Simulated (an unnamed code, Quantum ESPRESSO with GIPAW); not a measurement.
## Solid-state NMR of Rb2ZrF6 by GIPAW

Wanted: NMR shieldings and quadrupolar couplings for each site of Rb2ZrF6.

Program: Quantum ESPRESSO with GIPAW 8.0dev (patched build). Level of theory: DFT, PBEsol, plane-wave PAW (pslibrary 1.0.0 recipes), scalar-relativistic, GIPAW; a patched development version of the program. Results are calculated unless marked as measured.

## Step 1: The structure

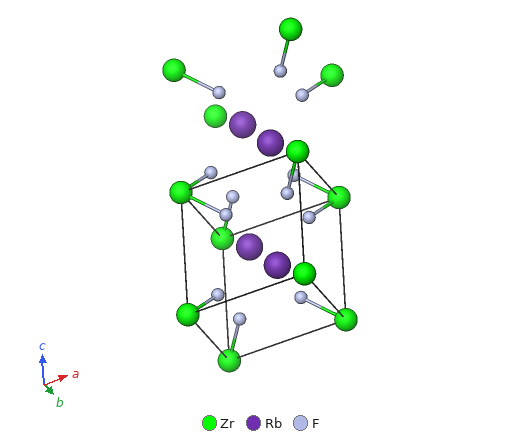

The starting structure, seen from a free direction (zirconium green, rubidium purple, fluorine light blue). 1×1×2 cells are drawn. Bonds to atoms that aren't drawn are left out. Some periodic images of atoms are drawn too.

The cell is an entry of the Crystallography Open Database; it need not be the form that is stable at ambient conditions.

This structure had its atoms relaxed beforehand (DFT, PBEsol, plane-wave PAW (pslibrary 1.0.0 recipes), Quantum ESPRESSO with GIPAW), starting from the database entry, since shieldings follow bond lengths closely.

## Step 2: Self-consistent run

The shielding is a linear response of the occupied states, which this run provides. It is converged far beyond what an energy needs, since the response uses the wavefunctions themselves. No empty states are asked for: the response is solved without them. The mesh has a spacing of 0.44 Å⁻¹ at most. The PAW files were made with ld1.x from the pslibrary 1.0.0 recipes, with GIPAW reconstruction switched on (the recipe of F slightly mended, as the packaged one fails to give a sound file).

The input, scf.in:

```
&control
  calculation = 'scf'
  prefix = 'x'
  outdir = './tmp/'
  pseudo_dir = './'
/
&system
  ibrav = 0
  nat = 9
  ntyp = 3
  ecutwfc = 55
  ecutrho = 330
  nbnd = 36
/
&electrons
  conv_thr = 1.0d-10
  mixing_beta = 0.7
  electron_maxstep = 100
/
ATOMIC_SPECIES
  Zr 91.224 Zr.pbesol-spn-kjpaw_psl.1.0.0-gipaw.UPF
  Rb 85.468 Rb.pbesol-spn-kjpaw_psl.1.0.0-gipaw.UPF
  F 18.998 F.pbesol-n-kjpaw_psl.1.0.0-gipaw.UPF
CELL_PARAMETERS angstrom
  6.16000000 0.00000000 0.00000000
  -3.08000000 5.33471649 0.00000000
  0.00000000 0.00000000 4.82000000
ATOMIC_POSITIONS crystal
  Zr 0.00000000 -0.00000000 0.00000000
  Rb 0.66666667 0.33333333 0.30653524
  Rb 0.33333333 0.66666667 0.69346476
  F 0.84194435 0.68388869 0.77114222
  F 0.31611131 0.15805565 0.77114222
  F 0.84194435 0.15805565 0.77114222
  F 0.68388869 0.84194435 0.22885778
  F 0.15805565 0.31611131 0.22885778
  F 0.15805565 0.84194435 0.22885778
K_POINTS automatic
  3 3 3 0 0 0
```

On the command line:

```sh
> mpirun -np 4 pw.x -nk 4 -in scf.in > scf.out
```

The program printed:

```text
using ibrav=0 with symmetry is DISCOURAGED, use correct ibrav instead

     bravais-lattice index     =            0
     lattice parameter (alat)  =      11.6407  a.u.
     unit-cell volume          =    1068.8966 (a.u.)^3
     number of atoms/cell      =            9
     number of atomic types    =            3
     number of electrons       =        72.00
     number of Kohn-Sham states=           36
     kinetic-energy cutoff     =      55.0000  Ry
     charge density cutoff     =     330.0000  Ry
     scf convergence threshold =      1.0E-10
     mixing beta               =       0.7000
     number of iterations used =            8  plain     mixing
     Exchange-correlation= SLA-PW-PSX-PSC
                           (   1   4  10   8   0   0   0)
[...]
Zr               12.00    91.22400     Zr( 1.00)
     Rb                9.00    85.46800     Rb( 1.00)
     F                 7.00    18.99800     F ( 1.00)

     12 Sym. Ops., with inversion, found
[...]
number of k points=     7
[...]
Dense  grid:   108215 G-vectors     FFT dimensions: (  72,  72,  54)

     Smooth grid:    58819 G-vectors     FFT dimensions: (  60,  60,  45)

     Check: negative core charge=   -0.000003

     Initial potential from superposition of free atoms

     starting charge      71.9538, renormalised to      72.0000
     Starting wfcs are   53 randomized atomic wfcs

     Self-consistent Calculation

     iteration #  1     ecut=    55.00 Ry     beta= 0.70
     Davidson diagonalization with overlap
     ethr =  1.00E-02,  avg # of iterations =  1.1

     total energy              =   -1128.66249242 Ry
     estimated scf accuracy    <       1.26687715 Ry

     iteration #  2     ecut=    55.00 Ry     beta= 0.70
     Davidson diagonalization with overlap
     ethr =  1.76E-03,  avg # of iterations =  5.0

     total energy              =   -1128.80743699 Ry
     estimated scf accuracy    <       2.51516438 Ry

     iteration #  3     ecut=    55.00 Ry     beta= 0.70
     Davidson diagonalization with overlap
     ethr =  1.76E-03,  avg # of iterations =  4.0

     total energy              =   -1129.31016612 Ry
     estimated scf accuracy    <       0.02653480 Ry

[...]
total energy              =   -1129.31562126 Ry
[...]
iteration # 10     ecut=    55.00 Ry     beta= 0.70
     Davidson diagonalization with overlap
     ethr =  5.19E-12,  avg # of iterations =  2.7

     total energy              =   -1129.31562126 Ry
     estimated scf accuracy    <          1.5E-10 Ry

     iteration # 11     ecut=    55.00 Ry     beta= 0.70
     Davidson diagonalization with overlap
     ethr =  2.04E-13,  avg # of iterations =  5.0

     End of self-consistent calculation
     [one-electron energies left out]

!    total energy              =   -1129.31562126 Ry
     total all-electron energy =    -20307.532165 Ry
     estimated scf accuracy    <          5.4E-11 Ry

     The total energy is the sum of the following terms:
     one-electron contribution =    -232.64381648 Ry
     hartree contribution      =     155.31869179 Ry
     xc contribution           =    -113.12369576 Ry
     ewald contribution        =    -311.65590415 Ry
     one-center paw contrib.   =    -627.21089666 Ry

     convergence has been achieved in  11 iterations
[...]
JOB DONE.
```

It took 32 s on 4 MPI ranks of Arm Neoverse V1, shared host; peak memory 0.92 GiB; 2.1 min of CPU time.

It converged in 11 cycles to an estimated accuracy of 5e-11 Ry, on 7 irreducible k-points.

## Step 3: GIPAW: job nmr

A uniform field breaks periodicity, so gipaw.x applies it as a wave of small q and takes the limit. It solves for the first-order states, builds the induced current and gets the field at each nucleus by Biot–Savart; the PAW spheres add what the smooth waves miss near the nuclei. pawproj makes the reconstruction use the PAW data sets' own projectors.

The input, nmr.in:

```
&inputgipaw
  job = 'nmr'
  prefix = 'x'
  tmp_dir = './tmp/'
  restart_mode = 'from_scratch'
  verbosity = 'low'
  q_gipaw = 0.01
  spline_ps = .true.
  conv_threshold = 1.0d-11
  use_nmr_macroscopic_shape = .false.
  pawproj(1) = .true.
  pawproj(2) = .true.
  pawproj(3) = .true.
/
```

On the command line:

```sh
> mpirun -np 4 gipaw.x -in nmr.in > nmr.out
```

The program printed:

```text
[banner, memory and clock lines left out]
[a note of our patched build left out]

     Parallelizing q-star over 1 images

     IMPORTANT: XC functional enforced from input :
     Exchange-correlation= PBESOL
                           (   1   4  10   8   0   0   0)
     Any further DFT definition will be discarded
     Please, verify this is what you really want

     Check: negative core charge=   -0.000003
[...]
projs nearly linearly dependent: l=0  n1,n2= 1, 2  s=  0.99376748
[...]
projs nearly linearly dependent: l=0  n1,n2= 1, 2  s=  0.99580793
[...]
WARNING: some symmetry operations do not permute x, y and z, so the susceptibility and the shape term are
     wrong: all shieldings move alike (in wurtzite BN nosym gave 13 and 6 ppm more at 3 and 6 points an axis).
     Run pw.x with nosym, and raise the mesh until the susceptibility stays

     alpha_pv=     91.3273 eV

     spline_ps is .false., expect some extrapolation errors

     q-space interpolation up to    66.00 Rydberg

     GIPAW job: nmr
     NMR macroscopic correction: no
[...]
Computing the magnetic susceptibility     isolve=0    ethr=  0.1000E-10
     Starting from scratch
     k-point #    1 of     7      pool #  1    cpu time:       1.8
[...]
End of magnetic susceptibility calculation

     f-sum rule (1st term):
           -68.1029         -0.0000          0.0000
            -0.0000        -68.1029          0.0000
             0.0000          0.0000        -68.1012

     f-sum rule (2nd term):
            -2.2809         -0.0000          0.0000
            -0.0000         -2.2809         -0.0000
             0.0000         -0.0000         -2.2827

     f-sum rule (should be   -70.3668):
           -70.3838         -0.0000          0.0000
            -0.0000        -70.3838          0.0000
             0.0000          0.0000        -70.3839

[... susceptibilities left out ...]
     Contributions to the NMR chemical shifts: -------------------------------

     Macroscopic shape contribution in ppm:                    0.00
             0.0000          0.0000          0.0000
             0.0000          0.0000          0.0000
             0.0000          0.0000          0.0000

     Core contribution in ppm:

     Atom  1  Zr  pos: (  0.000000  0.000000  0.000000)  core sigma:        3666.73
     Atom  2  Rb  pos: (  0.500000  0.288675  0.239854)  core sigma:        3326.77
     Atom  3  Rb  pos: ( -0.000000  0.577350  0.542614)  core sigma:        3326.77
     Atom  4  F   pos: (  0.500000  0.592265  0.603394)  core sigma:         305.83
     Atom  5  F   pos: (  0.237083  0.136880  0.603394)  core sigma:         305.83
     Atom  6  F   pos: (  0.762917  0.136880  0.603394)  core sigma:         305.83
     Atom  7  F   pos: (  0.262917  0.729145  0.179074)  core sigma:         305.83
     Atom  8  F   pos: ( -0.000000  0.273760  0.179074)  core sigma:         305.83
     Atom  9  F   pos: ( -0.262917  0.729145  0.179074)  core sigma:         305.83

     Bare contribution in ppm:

     Atom  1  Zr  pos: (  0.000000  0.000000  0.000000)  bare sigma:         -17.08
[...]
Atom  2  Rb  pos: (  0.500000  0.288675  0.239854)  bare sigma:         113.67
[...]
Atom  3  Rb  pos: ( -0.000000  0.577350  0.542614)  bare sigma:         113.67
[...]
Atom  4  F   pos: (  0.500000  0.592265  0.603394)  bare sigma:          55.39
[...]
Atom  5  F   pos: (  0.237083  0.136880  0.603394)  bare sigma:          55.39
[...]
Atom  6  F   pos: (  0.762917  0.136880  0.603394)  bare sigma:          55.39
[...]
Atom  7  F   pos: (  0.262917  0.729145  0.179074)  bare sigma:          55.39
[...]
Atom  8  F   pos: ( -0.000000  0.273760  0.179074)  bare sigma:          55.39
[...]
Atom  9  F   pos: ( -0.262917  0.729145  0.179074)  bare sigma:          55.39
[...]
Diamagnetic contribution in ppm:

     Atom  1  Zr  pos: (  0.000000  0.000000  0.000000)  dia sigma:         -27.57
[...]
Atom  2  Rb  pos: (  0.500000  0.288675  0.239854)  dia sigma:         -15.98
[...]
Atom  3  Rb  pos: ( -0.000000  0.577350  0.542614)  dia sigma:         -15.98
[...]
Atom  4  F   pos: (  0.500000  0.592265  0.603394)  dia sigma:          42.99
[...]
Atom  5  F   pos: (  0.237083  0.136880  0.603394)  dia sigma:          42.99
[...]
Atom  6  F   pos: (  0.762917  0.136880  0.603394)  dia sigma:          42.99
[...]
Atom  7  F   pos: (  0.262917  0.729145  0.179074)  dia sigma:          42.99
[...]
Atom  8  F   pos: ( -0.000000  0.273760  0.179074)  dia sigma:          42.99
[...]
Atom  9  F   pos: ( -0.262917  0.729145  0.179074)  dia sigma:          42.99
[...]
Paramagnetic contribution in ppm:

     Atom  1  Zr  pos: (  0.000000  0.000000  0.000000)  para sigma:       -2801.30
[...]
Atom  2  Rb  pos: (  0.500000  0.288675  0.239854)  para sigma:        -937.83
[...]
Atom  3  Rb  pos: ( -0.000000  0.577350  0.542614)  para sigma:        -937.83
[...]
Atom  4  F   pos: (  0.500000  0.592265  0.603394)  para sigma:          16.21
[...]
Atom  5  F   pos: (  0.237083  0.136880  0.603394)  para sigma:          16.21
[...]
Atom  6  F   pos: (  0.762917  0.136880  0.603394)  para sigma:          16.21
[...]
Atom  7  F   pos: (  0.262917  0.729145  0.179074)  para sigma:          16.21
[...]
Atom  8  F   pos: ( -0.000000  0.273760  0.179074)  para sigma:          16.21
[...]
Atom  9  F   pos: ( -0.262917  0.729145  0.179074)  para sigma:          16.21
[...]
Paramagnetic US occ-occ contribution in ppm:

     Atom  1  Zr  pos: (  0.000000  0.000000  0.000000)  para_oo sigma:         -23.38
[...]
Atom  2  Rb  pos: (  0.500000  0.288675  0.239854)  para_oo sigma:          -2.23
[...]
Atom  3  Rb  pos: ( -0.000000  0.577350  0.542614)  para_oo sigma:          -2.23
[...]
Atom  4  F   pos: (  0.500000  0.592265  0.603394)  para_oo sigma:           0.89
[...]
Atom  5  F   pos: (  0.237083  0.136880  0.603394)  para_oo sigma:           0.89
[...]
Atom  6  F   pos: (  0.762917  0.136880  0.603394)  para_oo sigma:           0.89
[...]
Atom  7  F   pos: (  0.262917  0.729145  0.179074)  para_oo sigma:           0.89
[...]
Atom  8  F   pos: ( -0.000000  0.273760  0.179074)  para_oo sigma:           0.89
[...]
Atom  9  F   pos: ( -0.262917  0.729145  0.179074)  para_oo sigma:           0.89
[...]
Paramagnetic US L_R Q_R contribution in ppm:

     Atom  1  Zr  pos: (  0.000000  0.000000  0.000000)  para_lq sigma:         951.97
[...]
Atom  2  Rb  pos: (  0.500000  0.288675  0.239854)  para_lq sigma:         720.92
[...]
Atom  3  Rb  pos: ( -0.000000  0.577350  0.542614)  para_lq sigma:         720.92
[...]
Atom  4  F   pos: (  0.500000  0.592265  0.603394)  para_lq sigma:        -311.66
[...]
Atom  5  F   pos: (  0.237083  0.136880  0.603394)  para_lq sigma:        -311.66
[...]
Atom  6  F   pos: (  0.762917  0.136880  0.603394)  para_lq sigma:        -311.66
[...]
Atom  7  F   pos: (  0.262917  0.729145  0.179074)  para_lq sigma:        -311.66
[...]
Atom  8  F   pos: ( -0.000000  0.273760  0.179074)  para_lq sigma:        -311.66
[...]
Atom  9  F   pos: ( -0.262917  0.729145  0.179074)  para_lq sigma:        -311.66
[...]
Total NMR chemical shifts in ppm: ---------------------------------------
     (adopting the Simpson convention for anisotropy and asymmetry)-----------

     Atom  1  Zr  pos: (  0.000000  0.000000  0.000000)  Total sigma:        1749.37
          1778.6337         -0.0000          0.0000
            -0.0000       1778.6337         -0.0000
            -0.0000         -0.0000       1690.8517

     Zr      1    anisotropy:    -87.78    eta:    0.0000
[...]
Atom  2  Rb  pos: (  0.500000  0.288675  0.239854)  Total sigma:        3205.32
          3206.5180          0.0000          0.0000
             0.0000       3206.5180         -0.0000
            -0.0000          0.0000       3202.9182

     Rb      2    anisotropy:     -3.60    eta:    0.0000
[...]
Atom  3  Rb  pos: ( -0.000000  0.577350  0.542614)  Total sigma:        3205.32
[... its tensor is left out ...]
     Atom  4  F   pos: (  0.500000  0.592265  0.603394)  Total sigma:         109.65
            -0.9207         -0.0000         -0.0000
            -0.0000        219.1864        145.2371
            -0.0000        150.8488        110.6975

     F       4    anisotropy:    319.43    eta:    0.0385
[...]
Atom  5  F   pos: (  0.237083  0.136880  0.603394)  Total sigma:         109.65
[... its tensor is left out ...]
     Atom  6  F   pos: (  0.762917  0.136880  0.603394)  Total sigma:         109.65
[... its tensor is left out ...]
     Atom  7  F   pos: (  0.262917  0.729145  0.179074)  Total sigma:         109.65
[... its tensor is left out ...]
     Atom  8  F   pos: ( -0.000000  0.273760  0.179074)  Total sigma:         109.65
[... its tensor is left out ...]
     Atom  9  F   pos: ( -0.262917  0.729145  0.179074)  Total sigma:         109.65
[... its tensor is left out ...]
```

Elapsed: 4.7 min, on 4 MPI ranks; peak memory 0.6 GiB.

The f-sum rule is met to 0.017 of 70.4 (0.02 %). Converged shieldings require that this miss be small, but a small miss does not prove them. gipaw.x warns that with these symmetry operations the susceptibility and the shape term are unreliable; the other terms are not touched.

From the symmetric part of each tensor, with principal values σ11 ≤ σ22 ≤ σ33: σ_iso is their mean, the span is σ33 − σ11 and the skew 3(σ_iso − σ22)/span. (gipaw.x prints an anisotropy in another convention.)

```tsv
site	atom no.	atoms in cell	σ_iso (ppm)	span (ppm)	skew
Zr	1	1	1749	88	-1.00
Rb	2	2	3205	4	-1.00
F	4	6	109.7	323.5	0.95
```

The macroscopic shape term is switched off. For a spherical sample the valence susceptibility of this run would add about 6 ppm to every site, a rough estimate, since the susceptibility converges slowly and lacks part of the PAW terms, above all in hexagonal and trigonal cells. Differences within the crystal don't depend on it, but shieldings of different compounds can't be compared to better than a few ppm without it.

An axis of order three or more runs through Zr and Rb, so two principal values coincide and the skew is ±1. In this run the largest span is that of F (site symmetry m), with principal values -0.9, 7.3 and 322.6 ppm. On F the most shielded direction lies along its short bond to Zr: a field along the bond can't mix the bonding orbital with those across it, so the paramagnetic term is smallest there.

(Part 1 of 2 ends here.)

[Banner, clock, file and message-heading lines were taken out of the pw.x and gipaw.x logs.]

[Logs are printed without paths, hosts, clocks, repeated set-up lines and the standing remarks that a program may print on its own settings, such as how far it seeks lower states.]

[Hosts, paths, dates, database ids (printed as entryN), source tags and the programs' standing remarks are cut or masked in the printed files.]

[Where no reference line passes its bar on scatter, no shift is given, so a measured shift of this compound may stand uncompared.]
